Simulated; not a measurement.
# The substitutional impurity Ru_Mg in MgO (Fm-3m) at charge +1, part 2 of 2

Wanted: the geometry of Ru_Mg at charge +1 in MgO (Fm-3m), and the states that it brings. We take a cell of 54 host atoms with 1 Mg taken out and 1 Ru put in.

Plane-wave PAW DFT, r2SCAN; relaxation and single points of a defect supercell at fixed charge in a uniform background.

So far: The structure; Relaxation, r2SCAN.

### 2. Relaxation, r2SCAN (continued)

Level of this step: plane-wave PAW DFT, r2SCAN; relaxation of all atoms of a defect supercell at fixed charge in a uniform background; PAW set soft_1.

The steps of the relaxation:

```
step  energy less that of the first step (eV)  largest force component (eV/Å)
   1                                   0.0000                          1.8966
   2                                  -1.0164                          0.7629
   3                                  -1.2995                          0.3288
   4                                  -1.3981                          0.2989
   5                                  -1.4531                          0.2970
   6                                  -1.4809                          0.2146
   7                                  -1.5024                          0.0753
   8                                  -1.5053                          0.0622
   9                                  -1.4957                          0.1089
  10                                  -1.5050                          0.0752
  11                                  -1.5058                          0.0421
  12                                  -1.5065                          0.0181
  13                                  -1.5065                          0.0181
```

Relaxation steps 9, 10 were tried and not accepted.

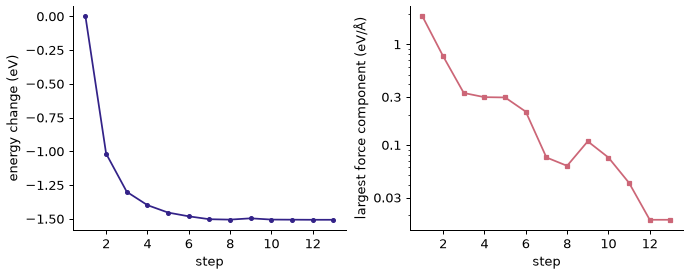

Energy and largest force along the relaxation.

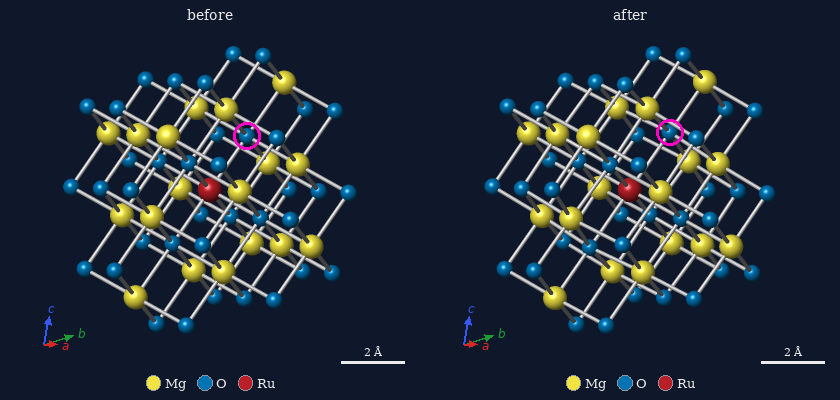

Before and after: the atoms that start within 5 Å of the centre. O34, which moves most, is ringed if it is among them.

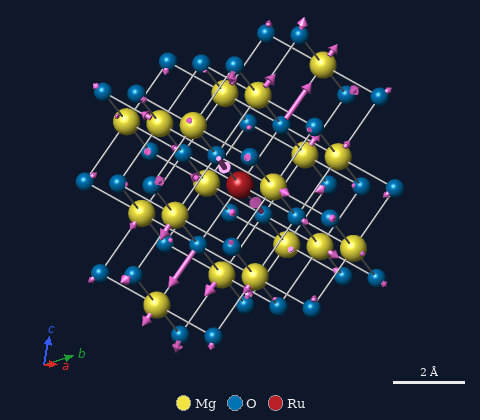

Displacements in the relaxation from the typed sites near the centre, exaggerated, the mean shift taken out; the longest in the cell stands for 0.16 Å.

The atoms that moved most (Å, from the sites as typed, ahead of the random displacement, the mean shift of all atoms taken out):

```
atom      dx      dy      dz  length
 O34   0.163   0.000   0.001   0.163
 O44  -0.163   0.000  -0.001   0.163
 O46  -0.004  -0.119  -0.005   0.119
 O32   0.004   0.118   0.005   0.119
 Mg9  -0.065  -0.010  -0.001   0.065
Mg53   0.064  -0.009   0.000   0.065
Mg21   0.064   0.009   0.001   0.065
Mg49  -0.064   0.010   0.000   0.065
```

The largest force component ends at 0.0181 eV/Å, within the tolerance of 0.02 eV/Å. The energy fell by 1.51 eV, counted from the randomly displaced start.

Neighbours of Ru51 at the end:

```
atom  distance (Å)
 O46         1.985
 O32         1.985
 O50         2.132
 O28         2.133
 O44         2.267
 O34         2.267
Mg39         2.999
Mg45         2.999
Mg13         2.999
Mg35         3.000
Mg37         3.012
Mg33         3.012
Mg15         3.012
Mg47         3.013
Mg49         3.014
Mg21         3.014
```

### 3. Single point on the relaxed structure

The relaxed structure is kept and the sampling changed to a 2×2×2 shifted mesh. This run also reports how far each state near the gap is spread, and the spin density at the nuclei.

The sampling is now a 2×2×2 shifted mesh.

qp1_M3.point/input.yaml

```yaml
crystal:
  checkpoint: "../qp1_M3.relax.run"
  host: checkpoint
total_charge: 1
basis:
  ecutwfc: 500
  xc_grid: 2
hamiltonian:
  xc: r2scan
  pseudopotentials: { kind: paw, paw: { folder: soft_1 } }
kpoints:
  mp_grid: { grid: [2, 2, 2], shift: [0.5, 0.5, 0.5] }
magnetization:
  spin_polarized: true
  initial_magnetization: 3
  spin_locking: { lock_magnetization: hard }
scf:
  occupations: { method: fermi_dirac, width: 0.01 }
  max_iter: 80
output:
  forces: true
  eigenvalues: true
  charged_corrections:
    epsilon: 3.24
    static_epsilon: 10.37
    defect_position: [0.666667, 0.666667, 0.333333]
  eigenstates: { localisation: true }
  populations: true
  efg: {}
checkpoint:
  read: "../qp1_M3.relax.run"
  write: "../qp1_M3.point.run"
  compress: false
  write_wavefunctions: false
  write_every: 100000
```

Launch:

```bash
$ dft run input.yaml --threads 4 --pin off --max-ram 15073MiB --backend cpu --events-out ev --progress --plain --runs-dir out
```

Numbers of over 12 decimals in the logs are rounded to 6 here.

Output:

```text
[...]
crystal.checkpoint: the structure is that of <dir>, a `relax` run, at its step 13: its result, under r2scan at a charge of 1 e; 54 atoms read, 1 with a starting moment; crystal.structure_sha256 for this input is
Ru: output.efg is read without spin–orbit coupling, which moves field gradients at and beside such atoms by some per cent and up to a factor of two; PAW files take it under magnetization.noncollinear and magnetization.spin_orbit
[...]
Crystal: 54 atoms, lattice volume = 502.776 Å³
Basis set: ecut = 500 eV, 12675 PW (Γ), exchange–correlation on 144×144×144 points (8 copies of the dense FFT grid, shifted against one another)
Bands: 274, of which v1, the nominal top of the filled ones, is band 219 counted from 1 (218 counted from 0)
Symmetry: 1 space group operations
[...]
k-points: 4 of 8 (time reversal used)
[...]
Stability of the state it starts from, as read at its close in the collinear treatment: not read, because the mixer in use, unlike msr1, does not test its closes by its own steps (another_mixer); its run was given moments
Starting moments: Σ|m| = 3 μB on 1 of 54 sites; this step starts from the density that it was given
[...]
SCF iter  10: F=-71422.792341 eV  HF=-71422.792341 eV  |F-HF|=1.59e-8  |Δ(HF+E_count)|=   2.72e-8  Δρ=2.89e-6 (↑2.81e-6 ↓2.89e-6)  dr2=7.15e-8  dr2_τ=1.49e-9  dr2_m=9.84e-10  M=3.000 μB ∫|m|=3.144 μB  ethr=2.29e-11  ⟨swp⟩=3.8  Hψ=8274  notcnv=0
SCF 1 converged in 10 iterations: F = -71422.792341 eV  dr2 = 7.15e-8
[...]
this state was not tested for a lower state beside it, because the mixer in use, unlike msr1, does not test its closes by its own steps (another_mixer; see scf.mixing.algorithm and scf.lower_state_search)
SCF converged after 10 iterations
Magnetization: 3.0000 μB (220.0000 up, 217.0000 down)
Absolute magnetization: 3.1431 μB (∫|ρ↑−ρ↓|, with the PAW one-centre terms)
[...]
Per-site moments (μB) at R_I (Å): [(0.00087393, 0.857879), (0.00292959, 0.853117), (-2.201496721645843e-5, 0.866925), [... 51 left out ...]
Free energy (F): -71422.792341 eV
[...]
Internal energy: -71422.792341 eV  (E = F + TS)
E sigma→0 (E₀):  -71422.792341 eV
Fermi energy:    10.837404 (↑ 11.479115, ↓ 10.378999) eV
[...]
--- Forces (eV/Å), atoms counted from 1 ---
  atom   1  Mg    -0.00002442    -0.00261732    -0.01372443
  atom   2  O      0.00235693     0.00509232     0.00115661
  [... 25 atoms left out ...]
  atom  28  O     -0.00080283    -0.03517202    -0.01909607
  [... 3 atoms left out ...]
  atom  32  O     -0.02853113    -0.07904377    -0.04728842
  [... 1 atom left out ...]
  atom  34  O     -0.01891457     0.00934249    -0.00892308
  atom  35  Mg    -0.01412306    -0.00180489     0.00857604
  [... 3 atoms left out ...]
  atom  39  Mg    -0.00483015    -0.00248420     0.00142262
  [... 4 atoms left out ...]
  atom  44  O      0.01401321    -0.00670942     0.01053117
  atom  45  Mg     0.00714598     0.00288049    -0.00188420
  atom  46  O      0.02718185     0.08438559     0.04636391
  [... 3 atoms left out ...]
  atom  50  O     -0.00255265     0.03653228     0.03047802
  atom  51  Ru     0.00325311     0.00044402    -0.00831503
  [... 3 atoms left out ...]
  max |Σ_I F_I| component: 3.02e-2 eV/Å
--- PAW observables at the nuclei: V_zz in 10²¹ V/m², potentials from the cell's mean, atoms counted from 1 ---
  [... 54 lines on atoms farther from the defect left out ...]
  atom  28  O  V_zz =    +4.857097   η = 0.5101   by run symmetry: allowed
            electrostatic potential = -624.169145 V   contact ρ = 2154.076302 e/Å³   contact ρ_s (e/Å³): all electrons +0.338887, valence +0.406347
  [... 6 lines on atoms farther from the defect left out ...]
  atom  32  O  V_zz =    +4.575535   η = 0.0770   by run symmetry: allowed
[...]
atom  34  O  V_zz =    -1.722002   η = 0.9560   by run symmetry: allowed
[...]
atom  35  Mg V_zz =    +0.409596   η = 0.0534   by run symmetry: allowed
[...]
atom  39  Mg V_zz =    +0.432645   η = 0.0097   by run symmetry: allowed
[...]
atom  44  O  V_zz =    -1.721954   η = 0.9568   by run symmetry: allowed
[...]
atom  45  Mg V_zz =    +0.434461   η = 0.0142   by run symmetry: allowed
[...]
atom  46  O  V_zz =    +4.576658   η = 0.0771   by run symmetry: allowed
[...]
atom  50  O  V_zz =    +4.861126   η = 0.5105   by run symmetry: allowed
[...]
atom  51  Ru V_zz =   +26.012036   η = 0.4197   by run symmetry: allowed
[...]
--- Charged-cell corrections in eV (Makov–Payne, q = +1.000 e, ε = 3.240 of the electrons, 10.370 with the ions) ---
[...]
E_corr1          = +0.807157  (monopole, q²α_M/2εL)
  F Makov-Payne    = n/a  (the rows are of the electrons' constant alone; dft place-levels tells what screens the charge)
[...]
--- Band table (eV; the first three rows and the last of 8) ---
[...]
[... further k-points left out ...]
--- Löwdin populations: 54 sites ---
  site symbol       q [e]    m [muB]
     0     Mg      8.4306     0.0009
     1      O      7.4197     0.0027
  [... 25 atoms left out ...]
    27      O      7.2632     0.0521
  [... 3 atoms left out ...]
    31      O      7.1577     0.1241
  [... 1 atom left out ...]
    33      O      7.3314     0.1245
    34     Mg      8.4296    -0.0008
  [... 3 atoms left out ...]
    38     Mg      8.4295    -0.0008
  [... 4 atoms left out ...]
    43      O      7.3314     0.1245
    44     Mg      8.4295    -0.0008
    45      O      7.1576     0.1241
  [... 3 atoms left out ...]
    49      O      7.2630     0.0522
    50     Ru     14.8970     2.3471
  [... 3 atoms left out ...]
  spilling = 0.008230 (of n_electrons = 437.000000)
```

Run time: 2.2 min. Hardware: 4 threads of Arm Neoverse V2, shared host; peak memory 4 GiB.

Under r2SCAN at a 2×2×2 shifted mesh the largest force component on this structure is 0.08 eV/Å.

From eigenstates.tsv, first k-point; energies on the run's zero. The participation number counts the atoms that a state is spread over, of 54; bands count from 0.

```
spin  band  energy (eV)  occupation  participation  largest share on  share
down   211        7.626        1.00           27.2               O22   0.06
down   212        7.699        1.00           24.9               O42   0.06
down   213        7.735        1.00           23.7               O12   0.06
down   214        8.002        1.00           28.4               O12   0.05
down   215        8.014        1.00           26.9               O22   0.05
down   216        9.856        1.00            2.0              Ru51   0.70
down   217       10.841        0.00            1.9              Ru51   0.71
down   218       10.846        0.00            1.9              Ru51   0.72
down   219       12.991        0.00            2.8              Ru51   0.58
down   220       13.442        0.00            2.2              Ru51   0.67
down   221       14.233        0.00           52.5              Ru51   0.03
  up   214        7.971        1.00           27.4               O24   0.05
  up   215        7.992        1.00           26.2               O22   0.05
  up   216        8.332        1.00            3.7              Ru51   0.49
  up   217        8.384        1.00            3.8              Ru51   0.48
  up   218        9.051        1.00            2.3              Ru51   0.64
  up   219       10.837        1.00            2.9              Ru51   0.55
  up   220       12.213        0.00            3.0              Ru51   0.55
  up   221       14.146        0.00           52.7               O46   0.03
  up   222       16.069        0.00           51.1               O46   0.03
  up   223       16.737        0.00           49.9                O6   0.03
  up   224       16.776        0.00           41.5               O32   0.06
```

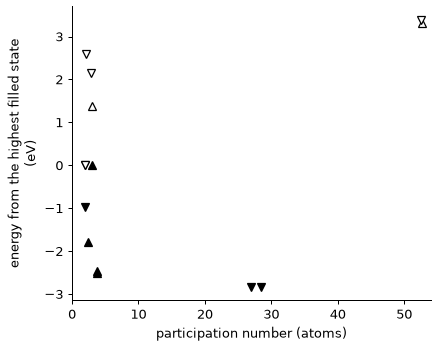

States next to the filling edge at the first k-point: energy against spread. Filled marks are occupied, open marks empty; triangles up and down are the spins.

Under r2SCAN at the first k-point of a 2×2×2 shifted mesh, the highest filled state is spin up, spread over 3 of 54 atoms, and the lowest empty one, 0.00 eV above it, is spin down, spread over 2 of 54 atoms.

Löwdin populations of the atoms near the centre, and their excess over far atoms of the same element, which can also hold differences between inequivalent host sites (the log counts sites from 0):

```
atom  distance from the centre (Å)  electrons  excess
Ru51                          0.01     14.897       -
 O32                          1.98      7.158  -0.262
 O46                          1.99      7.158  -0.263
 O28                          2.13      7.263  -0.157
 O50                          2.14      7.263  -0.157
 O34                          2.26      7.331  -0.089
 O44                          2.27      7.331  -0.089
Mg35                          2.99      8.430  -0.003
```

The largest moments in the atoms' spheres: Ru51 1.78, O44 0.11, O34 0.11, O46 0.11, O32 0.11, O50 0.04 μB.

Isotropic hyperfine couplings from the contact spin densities (Fermi contact term with core polarisation, no dipolar part), the largest:

```
atom  isotope  distance from the centre (Å)  contact spin density (e/Å³)  A (MHz)
Ru51    101Ru                          0.01                        -7.46     84.9
 O44      17O                          2.27                         1.03    -30.8
 O34      17O                          2.26                         1.03    -30.8
 O50      17O                          2.14                        0.339    -10.2
 O28      17O                          2.13                        0.339    -10.1
 O32      17O                          1.98                        0.224     -6.7
 O46      17O                          1.99                        0.224     -6.7
Mg23     25Mg                          4.26                        0.134     -1.8
 Mg7     25Mg                          4.26                        0.134     -1.8
  O2      17O                          4.66                       0.0219     -0.7
```

From the caveats of place-levels on the r2SCAN run of this state at a 2×2×2 shifted mesh, each cut to its opening words:

- charge +1 (3 μB): its alignment with the host at atomic sites is doubtful: the cell is too small to show whether the defect's potential has decayed: take a larger one
- charge +1 (3 μB): flagged: stability check not made

### 4. Outcome

```
charge                                                                 : +1
total moment                                                           : 3.00 μB, locked in the input
energy over the lowest state of this charge, uncorrected               : 1.36 eV
energy gained in the first finished relaxation of this state as set up : 1.51 eV, from the randomly displaced start
largest displacement from the ideal sites                              : 0.16 Å
neighbours of Ru51                                                     : O 1.99, O 1.99, O 2.13, O 2.13, O 2.27, O 2.27 Å
correction by place-levels, image charge and alignment (r2SCAN)        : 0.64 eV
move of Ru51 off its site                                              : 0.00 Å
highest filled state at the first k-point                              : spin up, spread over 3 of 54 atoms
lowest empty state at the first k-point                                : 0.00 eV above it, spin down, spread over 2 of 54 atoms
largest moment in an atom's sphere                                     : 1.78 μB on Ru51
largest contact hyperfine coupling                                     : 85 MHz (101Ru, Ru51)
```

**Reading.** At charge +1 the cell relaxes by 1.51 eV from its start (a figure that depends in part on that start) in its first finished relaxation; after the last one (r2SCAN) atoms stand up to 0.16 Å from the ideal sites; at the first k-point the highest filled state is spread over 3 of 54 atoms and the lowest empty one lies 0.00 eV above it. place-levels (r2SCAN) holds charge +1 at 1 μB (lowest), 3 μB (1.38 eV over the lowest) and 5 μB (2.35 eV over the lowest), and puts (+2/+1) at 1.13 eV and (+1/0) at 2.33 eV above the valence top, with a gap of 5.68 eV. Another run of this charge, with another spin or start, lies 1.36 eV lower under r2SCAN at a 2×2×2 shifted mesh, so this is not the ground state. The energy fell by 1.507 eV from the randomly displaced start; against the sites as typed, O34 ends farthest off, by 0.16 Å, once the mean shift is taken out. What this leaves open: the images are only 8.9 Å apart; r2SCAN makes the gap too small and tends to spread out bound carriers; spin–orbit coupling, which can matter with heavy atoms, is left out.

[Logs are printed without paths, hosts, clocks, repeated set-up lines and the standing remarks that a program may print on its own settings, such as how far it seeks lower states.]

[Hosts, paths, dates, database ids (printed as entryN), source tags and the programs' standing remarks are cut or masked in the printed files.]

[A defect's name tells the site on which it was built; relaxed atoms can leave that site.]

[For some hosts the program warned that the k-mesh of the response run may be too coarse for force constants and the static dielectric constant; such warnings are not shown here.]
